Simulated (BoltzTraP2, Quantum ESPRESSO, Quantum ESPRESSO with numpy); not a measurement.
# Carriers in AlP, part 3 of 4

Wanted: the gap, valleys, effective masses and constant-relaxation-time transport of AlP.

Quantum ESPRESSO 7.5; DFT PBEsol, scalar-relativistic, plane waves, PseudoDojo norm-conserving pseudopotentials.

So far, gap on the ground-state mesh (eV): step 2 (a first look on a coarse mesh) 1.42; step 3 (ground state) 1.43.

The database entry behind the starting cell differs from later determinations by our own check (0.1 to 0.3 % short, probably kX units), so it need not match the best structure at ambient conditions.

### 5. Effective masses

Central differences along 13 directions give the curvature at each extremum. Two step lengths are used, which the caption names.

Input file bands.in:

```
&CONTROL
  verbosity = 'high'
  calculation = 'bands'
  prefix      = 'x'
  outdir      = './tmp'
  pseudo_dir  = './pseudo'
/
&SYSTEM
  nbnd = 12
  ibrav       = 0
  nat         = 2
  ntyp        = 2
  ecutwfc     = 44.0
  occupations = 'fixed'
/
&ELECTRONS
  diago_full_acc = .true.
  diago_thr_init = 1.0d-9
  conv_thr         = 1.0d-12
  mixing_beta      = 0.7
  electron_maxstep = 100
/
ATOMIC_SPECIES
 Al     26.9815  Al.upf
 P      30.9738  P.upf
CELL_PARAMETERS angstrom
     0.000000000    2.725500000    2.725500000
     2.725500000    0.000000000    2.725500000
     2.725500000    2.725500000    0.000000000
ATOMIC_POSITIONS crystal
 Al     0.000000000   0.000000000   0.000000000
 P      0.750000000   0.750000000   0.750000000
K_POINTS crystal
 106
   0.000000000 -0.500000000 -0.500000000 1
   0.000000000 -0.482648928 -0.482648928 1
   0.017351072 -0.500000000 -0.482648928 1
   0.017351072 -0.482648928 -0.500000000 1
   0.012269061 -0.487730939 -0.475461879 1
  -0.012269061 -0.487730939 -0.500000000 1
   0.012269061 -0.475461879 -0.487730939 1
  -0.012269061 -0.500000000 -0.487730939 1
      [... 98 more points cut here ...]
```

Started as:

```sh
OMP_NUM_THREADS=1 mpirun -n 8 pw.x -nk 8 -in bands.in > bands.out
```

What it wrote:

```text
[banner, memory and clock lines left out]
Program PWSCF v.7.5

     Atomic positions and unit cell read from directory:
     ./tmp/x.save/

     Message from routine setup:
     using ibrav=0 with symmetry is DISCOURAGED, use correct ibrav instead

     G-vector sticks info

     bravais-lattice index     =            0
     lattice parameter (alat)  =       7.2838  a.u.
     unit-cell volume          =     273.2531 (a.u.)^3
     number of atoms/cell      =            2
     number of atomic types    =            2
     number of electrons       =         8.00
     number of Kohn-Sham states=           12
     kinetic-energy cutoff     =      44.0000  Ry
     charge density cutoff     =     176.0000  Ry
     Exchange-correlation= PBESOL
                           (   1   4  10   8   0   0   0)

     celldm(1)=   7.283834  celldm(2)=   0.000000  celldm(3)=   0.000000
     celldm(4)=   0.000000  celldm(5)=   0.000000  celldm(6)=   0.000000

     crystal axes: (cart. coord. in units of alat)
               a(1) = (   0.000000   0.707107   0.707107 )
               a(2) = (   0.707107   0.000000   0.707107 )
               a(3) = (   0.707107   0.707107   0.000000 )

     reciprocal axes: (cart. coord. in units 2 pi/alat)
               b(1) = ( -0.707107  0.707107  0.707107 )
               b(2) = (  0.707107 -0.707107  0.707107 )
               b(3) = (  0.707107  0.707107 -0.707107 )

     PseudoPot. # 1 for Al read from file:
     ./pseudo/Al.upf
     Pseudo is Norm-conserving + core correction, Zval =  3.0
     Using radial grid of 1876 points,  6 beta functions with:
                l(1) =   0
                l(2) =   0
                l(3) =   1
                l(4) =   1
                l(5) =   2
                l(6) =   2

     PseudoPot. # 2 for P  read from file:
     ./pseudo/P.upf
     Pseudo is Norm-conserving + core correction, Zval =  5.0
     Using radial grid of 1298 points,  6 beta functions with:
                l(1) =   0
                l(2) =   0
                l(3) =   1
                l(4) =   1
                l(5) =   2
                l(6) =   2

     atomic species   valence    mass     pseudopotential
     Al                3.00    26.98150     Al( 1.00)
     P                 5.00    30.97380     P ( 1.00)

     24 Sym. Ops. (no inversion) found

   Cartesian axes

     site n.     atom                  positions (alat units)
         1        Al     tau(   1) = (   0.0000000   0.0000000   0.0000000  )
         2        P      tau(   2) = (   1.0606602   1.0606602   1.0606602  )

   Crystallographic axes

     site n.     atom                  positions (cryst. coord.)
         1        Al     tau(   1) = (  0.0000000  0.0000000  0.0000000  )
         2        P      tau(   2) = (  0.7500000  0.7500000  0.7500000  )

     number of k points=   106
                       cart. coord. in units 2pi/alat
        k(    1) = (  -0.7071068   0.0000000   0.0000000), wk =   0.0188679
        k(    2) = (  -0.6825687  -0.0000000   0.0000000), wk =   0.0188679
        k(    3) = (  -0.7071068   0.0245381  -0.0000000), wk =   0.0188679
        k(    4) = (  -0.7071068  -0.0000000   0.0245381), wk =   0.0188679
        k(    5) = (  -0.6897557   0.0173511   0.0000000), wk =   0.0188679
        k(    6) = (  -0.6897557  -0.0173511   0.0000000), wk =   0.0188679
        [...]

                       cryst. coord.
        k(    1) = (   0.0000000  -0.5000000  -0.5000000), wk =   0.0188679
        k(    2) = (   0.0000000  -0.4826489  -0.4826489), wk =   0.0188679
        k(    3) = (   0.0173511  -0.5000000  -0.4826489), wk =   0.0188679
        k(    4) = (   0.0173511  -0.4826489  -0.5000000), wk =   0.0188679
        k(    5) = (   0.0122691  -0.4877309  -0.4754619), wk =   0.0188679
        k(    6) = (  -0.0122691  -0.4877309  -0.5000000), wk =   0.0188679
        [...]

     Dense  grid:    10849 G-vectors     FFT dimensions: (  32,  32,  32)

     Dynamical RAM for                 wfc:       0.25 MB

     Dynamical RAM for     wfc (w. buffer):       0.25 MB

     Dynamical RAM for           str. fact:       0.33 MB

     Dynamical RAM for           local pot:       0.00 MB

     Dynamical RAM for          nlocal pot:       0.74 MB

     Dynamical RAM for                qrad:       2.13 MB

     Dynamical RAM for          rho,v,vnew:       1.25 MB

     Dynamical RAM for           G-vectors:       0.70 MB

     Dynamical RAM for          h,s,v(r/c):       0.03 MB

     Dynamical RAM for          <psi|beta>:       0.01 MB

     Dynamical RAM for                 psi:       0.49 MB

     Dynamical RAM for                hpsi:       0.49 MB

     Dynamical RAM for      wfcinit/wfcrot:       0.50 MB

     The potential is recalculated from file :
     ./tmp/x.save/charge-density

     Starting wfcs are    8 randomized atomic wfcs +    4 random wfcs

     Band Structure Calculation
     Davidson diagonalization with overlap

     Computing kpt #:     1  of    14 on this pool

     Computing kpt #:     2  of    14 on this pool

     Computing kpt #:     3  of    14 on this pool

     Computing kpt #:     4  of    14 on this pool

     Computing kpt #:     5  of    14 on this pool

     Computing kpt #:     6  of    14 on this pool

     Computing kpt #:     7  of    14 on this pool

     Computing kpt #:     8  of    14 on this pool

     Computing kpt #:     9  of    14 on this pool

     Computing kpt #:    10  of    14 on this pool

     Computing kpt #:    11  of    14 on this pool

     Computing kpt #:    12  of    14 on this pool

     Computing kpt #:    13  of    14 on this pool

     Computing kpt #:    14  of    14 on this pool

     ethr =  1.00E-09,  avg # of iterations = 54.3

     End of band structure calculation

          k =-0.7071 0.0000 0.0000 (  1362 PWs)   bands (ev):

    -4.1549  -0.3337   2.8880   2.8880   6.4504   7.3900  16.0301  16.0301
    16.9941  17.0478  17.0478  17.8315

          k =-0.6826-0.0000 0.0000 (  1350 PWs)   bands (ev):

    -4.1685  -0.3153   2.8922   2.8922   6.4584   7.3973  15.9303  15.9303
    16.9517  17.1499  17.1499  17.7712

          k =-0.7071 0.0245-0.0000 (  1358 PWs)   bands (ev):

    -4.1543  -0.3301   2.8734   2.8761   6.4756   7.4154  15.9405  16.0189
    16.6795  17.0243  17.3337  17.9117

          k =-0.7071-0.0000 0.0245 (  1358 PWs)   bands (ev):

    -4.1543  -0.3301   2.8734   2.8761   6.4756   7.4154  15.9405  16.0189
    16.6795  17.0243  17.3337  17.9117

     [... levels at further points cut ...]
          k = 0.0106-0.0106-0.0106 (  1363 PWs)   bands (ev):

    -6.5327   4.9998   5.0223   5.0223   8.2577   9.5315   9.5348   9.5348
    13.7943  13.7943  15.1676  17.1417

     XML data file, pseudopotentials, collected wavefunctions
```

The job ended after 2.9 s (8 MPI ranks of Arm Neoverse V2, shared host; peak memory 0.08 GiB).

This step gave:

```yaml
gap: 1.426 eV
least_direct_gap_at_the_extrema: 3.215 eV
```

Principal masses from central differences at 0.008 and 0.03 1/Å; none where several bands meet, where no mass tensor could be fitted or where the gap at the point is too small for a parabola; 0.04 and 0.08 1/Å away from Γ, where the plane-wave count jumps with k. Band extrema:

| band | point | k1 | k2 | k3 | valleys in the zone | degeneracy | E - E_VBM (eV) | direct gap there (eV) | m1 (m_e) | m2 (m_e) | m3 (m_e) | DOS mass of one valley (m_e) | conductivity mass (m_e) | non-parabolicity (1/eV) |
| --- | --- | --- | --- | --- | --- | --- | --- | --- | --- | --- | --- | --- | --- | --- |
| conduction | X | 0 | -0.5 | -0.5 | 3 | 1 | 1.426 | 3.562 | 0.244 | 0.244 | 0.752 | 0.356 | 0.315 | - |
| valence | Γ | 0 | 0 | 0 | 1 | 3 | 0 | 3.215 | - | - | - | - | - | - |

Cartesian directions of the cell. Directional masses, by row:

| band | point | branch from the edge | offset from the edge (eV) | m along 100 (m_e) | m along 010 (m_e) | m along 001 (m_e) | m along 110 (m_e) | m along 101 (m_e) | m along 011 (m_e) | m along 111 (m_e) |
| --- | --- | --- | --- | --- | --- | --- | --- | --- | --- | --- |
| conduction | X | 1 | 0 | 0.762 | 0.242 | 0.242 | 0.367 | 0.367 | 0.247 | 0.317 |
| valence | Γ | 1 | 0 | 0.539 | 0.539 | 0.539 | 6.79 | 6.79 | 6.79 | 1.4 |
| valence | Γ | 2 | 0 | 0.539 | 0.539 | 0.539 | 0.539 | 0.539 | 0.539 | 1.4 |
| valence | Γ | 3 | 0 | 0.197 | 0.197 | 0.197 | 0.148 | 0.148 | 0.148 | 0.136 |

The band alignment (eV, zero at the valence-band maximum):

|  | energy (eV) |
| --- | --- |
| conduction X | 1.43 |
| valence Γ | 0.00 |
| valence Γ | 0.00 |
| valence Γ | 0.00 |

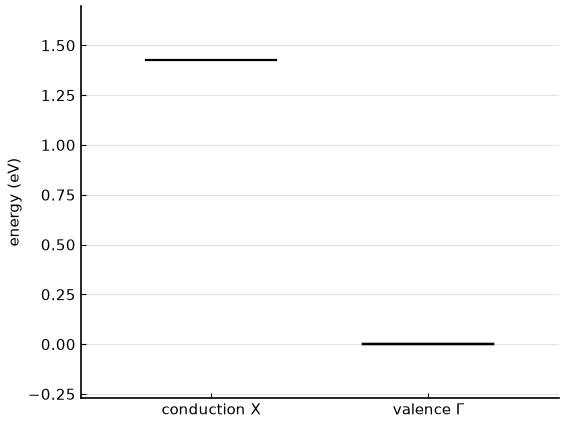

Band alignment.

The refined gap is 1.426 eV, within a few meV of the value on the ground-state mesh. The valence top is threefold here, which spin–orbit coupling would split.

### 6. Transport from the interpolated bands

The bands are interpolated by star functions and summed on a fine mesh. With rigid bands and one relaxation time τ, the Seebeck coefficient is free of τ and the conductivities scale with it.

This step: DFT PBEsol, scalar-relativistic, plane waves, PseudoDojo norm-conserving pseudopotentials (Quantum ESPRESSO with numpy post-processing).

This step gave:

```
hole density-of-states mass at 300 K     : 2.33 m_e, all valleys
electron density-of-states mass at 300 K : 0.759 m_e, all valleys; rough where light
gap used                                 : 1.426 eV
```

Rigid bands, constant relaxation time; rows that the mesh does not resolve are left out; x, y and z agree. Transport, by row, the first 40 of 48 rows:

| T (K) | doping (cm^-3, + holes) | mu - E_VBM (eV) | S x (uV/K) | sigma/tau x (1/(Ω m s)) | kappa_e/tau x (W/(m K s)) | S² sigma/tau x (W/(m K² s)) | R_H, B along z (cm³/C) | Lorenz number (1e-8 V²/K²) | conductivity mass (m_e) | minority/majority carriers | mean S with tau ~ 1/DOS (uV/K) |
| --- | --- | --- | --- | --- | --- | --- | --- | --- | --- | --- | --- |
| 300 | -1.00e21 | 1.839 | -27.7 | 6.54e19 | 4.75e14 | 5.03e10 | -0.00472 | 2.42 | 0.431 | 1.10e-32 | -10.9 |
| 300 | -3.00e20 | 1.627 | -52.2 | 2.24e19 | 1.57e14 | 6.11e10 | -0.0183 | 2.34 | 0.377 | 1.40e-28 | -27.1 |
| 300 | -1.00e20 | 1.522 | -97.2 | 8.11e18 | 5.24e13 | 7.66e10 | -0.0567 | 2.15 | 0.347 | 2.40e-26 | -62.1 |
| 300 | -3.00e19 | 1.457 | -174.2 | 2.54e18 | 1.49e13 | 7.69e10 | -0.19 | 1.96 | 0.333 | 1.00e-24 | -130.6 |
| 300 | -1.00e19 | 1.418 | -259.8 | 8.57e17 | 4.81e12 | 5.78e10 | -0.57 | 1.87 | 0.329 | 1.30e-23 | -213.2 |
| 300 | -3.00e18 | 1.383 | -360.3 | 2.58e17 | 1.42e12 | 3.35e10 | -1.9 | 1.84 | 0.327 | 1.70e-22 | -312.4 |
| 300 | -1.00e18 | 1.354 | -454 | 8.62e16 | 4.72e11 | 1.78e10 | -5.69 | 1.82 | 0.327 | 1.60e-21 | -405.7 |
| 300 | -1.00e17 | 1.294 | -652 | 8.63e15 | 4.71e10 | 3.67e9 | -56.9 | 1.82 | 0.327 | 1.70e-19 | -603.5 |
| 300 | 1.00e17 | 0.1756 | 802.8 | 5.32e15 | 2.59e10 | 3.43e9 | 55.1 | 1.62 | 0.53 | 1.70e-19 | 766.2 |
| 300 | 1.00e18 | 0.116 | 604.4 | 5.32e16 | 2.59e11 | 1.94e10 | 5.5 | 1.62 | 0.53 | 1.70e-21 | 567.9 |
| 300 | 3.00e18 | 0.0874 | 509.8 | 1.60e17 | 7.77e11 | 4.15e10 | 1.83 | 1.62 | 0.53 | 1.80e-22 | 473.6 |
| 300 | 1.00e19 | 0.0557 | 406.3 | 5.32e17 | 2.60e12 | 8.78e10 | 0.548 | 1.63 | 0.53 | 1.60e-23 | 370.8 |
| 300 | 3.00e19 | 0.0255 | 312.3 | 1.59e18 | 7.89e12 | 1.55e11 | 0.181 | 1.65 | 0.531 | 1.70e-24 | 278.8 |
| 300 | 1.00e20 | -0.0119 | 211.4 | 5.26e18 | 2.73e13 | 2.35e11 | 0.0531 | 1.73 | 0.536 | 1.20e-25 | 182 |
| 300 | 3.00e20 | -0.0583 | 126.8 | 1.52e19 | 8.91e13 | 2.45e11 | 0.0168 | 1.95 | 0.556 | 6.50e-27 | 100 |
| 300 | 1.00e21 | -0.1493 | 63.9 | 4.62e19 | 3.15e14 | 1.89e11 | 0.00469 | 2.27 | 0.61 | 5.80e-29 | 42.3 |
| 600 | -1.00e21 | 1.831 | -55.4 | 6.50e19 | 9.26e14 | 1.99e11 | -0.00467 | 2.38 | 0.434 | 1.10e-16 | -23.9 |
| 600 | -3.00e20 | 1.614 | -100.2 | 2.19e19 | 2.87e14 | 2.20e11 | -0.018 | 2.19 | 0.386 | 2.40e-14 | -58.5 |
| 600 | -1.00e20 | 1.498 | -167.1 | 7.78e18 | 9.37e13 | 2.17e11 | -0.0559 | 2.01 | 0.362 | 6.80e-13 | -118.8 |
| 600 | -3.00e19 | 1.412 | -258.8 | 2.40e18 | 2.74e13 | 1.61e11 | -0.188 | 1.9 | 0.352 | 1.20e-11 | -206.7 |
| 600 | -1.00e19 | 1.348 | -349.8 | 8.07e17 | 9.04e12 | 9.88e10 | -0.565 | 1.87 | 0.349 | 1.20e-10 | -296.4 |
| 600 | -3.00e18 | 1.283 | -452.2 | 2.43e17 | 2.70e12 | 4.97e10 | -1.88 | 1.85 | 0.348 | 1.50e-9 | -398.3 |
| 600 | -1.00e18 | 1.225 | -546.5 | 8.10e16 | 8.99e11 | 2.42e10 | -5.65 | 1.85 | 0.348 | 1.30e-8 | -492.5 |
| 600 | -1.00e17 | 1.106 | -744.8 | 8.11e15 | 8.99e10 | 4.50e9 | -56.5 | 1.85 | 0.348 | 1.30e-6 | -690.7 |
| 600 | 1.00e17 | 0.4067 | 883.6 | 4.94e15 | 5.09e10 | 3.86e9 | 50.6 | 1.72 | 0.571 | 1.30e-6 | 846.3 |
| 600 | 1.00e18 | 0.2875 | 685.2 | 4.94e16 | 5.09e11 | 2.32e10 | 5.06 | 1.72 | 0.571 | 1.30e-8 | 647.9 |
| 600 | 3.00e18 | 0.2306 | 590.5 | 1.48e17 | 1.53e12 | 5.17e10 | 1.69 | 1.72 | 0.571 | 1.50e-9 | 553.3 |
| 600 | 1.00e19 | 0.1679 | 487 | 4.93e17 | 5.10e12 | 1.17e11 | 0.505 | 1.72 | 0.571 | 1.30e-10 | 449.8 |
| 600 | 3.00e19 | 0.1097 | 392.8 | 1.48e18 | 1.54e13 | 2.28e11 | 0.168 | 1.73 | 0.572 | 1.40e-11 | 355.8 |
| 600 | 1.00e20 | 0.0427 | 290.8 | 4.89e18 | 5.19e13 | 4.13e11 | 0.0499 | 1.77 | 0.576 | 1.20e-12 | 254.3 |
| 600 | 3.00e20 | -0.0277 | 201.6 | 1.44e19 | 1.60e14 | 5.84e11 | 0.0163 | 1.86 | 0.588 | 1.00e-13 | 166 |
| 600 | 1.00e21 | -0.1361 | 117.1 | 4.54e19 | 5.61e14 | 6.23e11 | 0.00464 | 2.06 | 0.62 | 3.70e-15 | 85.4 |
| 900 | -1.00e21 | 1.819 | -82.4 | 6.44e19 | 1.35e15 | 4.37e11 | -0.0046 | 2.32 | 0.438 | 3.10e-11 | -38.9 |
| 900 | -3.00e20 | 1.592 | -141.4 | 2.13e19 | 4.07e14 | 4.27e11 | -0.0175 | 2.12 | 0.396 | 2.00e-9 | -89.2 |
| 900 | -1.00e20 | 1.458 | -217.8 | 7.45e18 | 1.33e14 | 3.54e11 | -0.0545 | 1.99 | 0.378 | 3.30e-8 | -161.6 |
| 900 | -3.00e19 | 1.346 | -314.2 | 2.28e18 | 3.96e13 | 2.25e11 | -0.184 | 1.93 | 0.37 | 4.60e-7 | -256.1 |
| 900 | -1.00e19 | 1.256 | -406.7 | 7.65e17 | 1.31e13 | 1.27e11 | -0.553 | 1.91 | 0.368 | 4.50e-6 | -348 |
| 900 | -3.00e18 | 1.16 | -509.6 | 2.30e17 | 3.96e12 | 5.98e10 | -1.85 | 1.91 | 0.367 | 5.10e-5 | -450.7 |
| 900 | -1.00e18 | 1.075 | -603.5 | 7.68e16 | 1.39e12 | 2.80e10 | -5.53 | 2.01 | 0.367 | 4.60e-4 | -545 |
| 900 | -1.00e17 | 0.8991 | -748.1 | 8.22e15 | 8.70e11 | 4.60e9 | -49.7 | 11.8 | - | 0.042 | -730.1 |

Mean of the diagonal. Table of Seebeck coefficient by p-type doping:

| p-type doping (cm^-3) | 300 K (μV/K) | 600 K (μV/K) | 900 K (μV/K) |
| --- | --- | --- | --- |
| 1.0e17 | 803 | 884 | 801 |
| 1.0e18 | 604 | 685 | 735 |
| 3.0e18 | 510 | 590 | 642 |
| 1.0e19 | 406 | 487 | 538 |
| 3.0e19 | 312 | 393 | 444 |
| 1.0e20 | 211 | 291 | 342 |
| 3.0e20 | 127 | 202 | 250 |
| 1.0e21 | 63.9 | 117 | 158 |

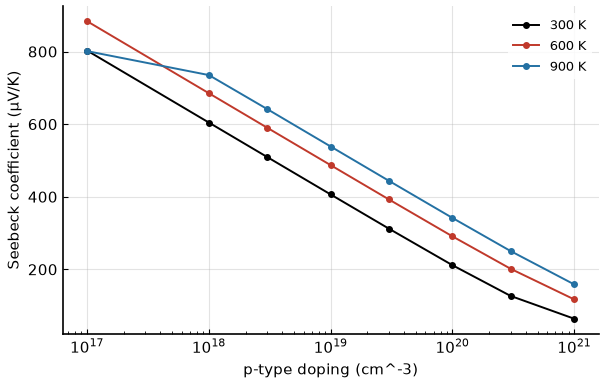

Seebeck coefficient, plotted against p-type doping.

The density of states by energy, zero at the valence-band maximum; read off at these points:

| energy (eV) | density of states (states/eV/cell) |
| --- | --- |
| -1.40 | 1.49 |
| -1.26 | 1.63 |
| -1.20 | 1.60 |
| -1.00 | 1.44 |
| -0.80 | 1.55 |
| -0.60 | 0.937 |
| -0.40 | 0.66 |
| -0.20 | 0.448 |
| 0.00 | 0.023 |
| 0.20 | 0 |
| 0.40 | 0 |
| 0.60 | 0 |
| 0.80 | 0 |
| 1.00 | 0 |
| 1.20 | 0 |
| 1.40 | 0 |
| 1.60 | 0.091 |
| 1.80 | 0.143 |
| 2.00 | 0.236 |
| 2.20 | 0.325 |
| 2.40 | 0.469 |
| 2.60 | 0.604 |
| 2.80 | 0.747 |

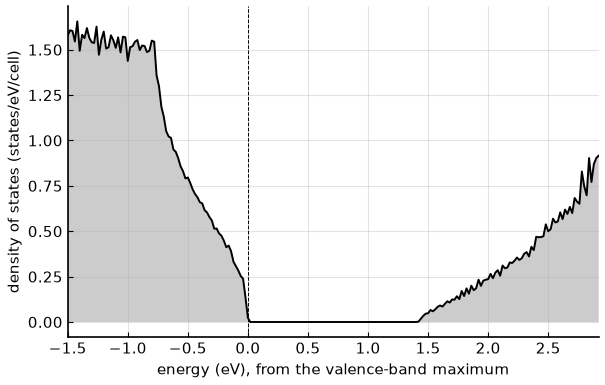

Density of states, plotted against energy.

Settings: bands on 20×20×20 points, 1607 star functions (5 a point), sums on 120×120×120; no shift of the gap.

The thermal density-of-states mass of electrons, 0.76 mₑ, agrees with 0.74 mₑ from the curvature and the valley count.

(Part 3 of 4 ends here.)

[Launcher and loader lines and one remark on files are left out of these logs.]

[Logs are printed without paths, hosts, clocks, repeated set-up lines and the standing remarks that a program may print on its own settings, such as how far it seeks lower states.]

[Hosts, paths, dates, database ids (printed as entryN), source tags and the programs' standing remarks are cut or masked in the printed files.]
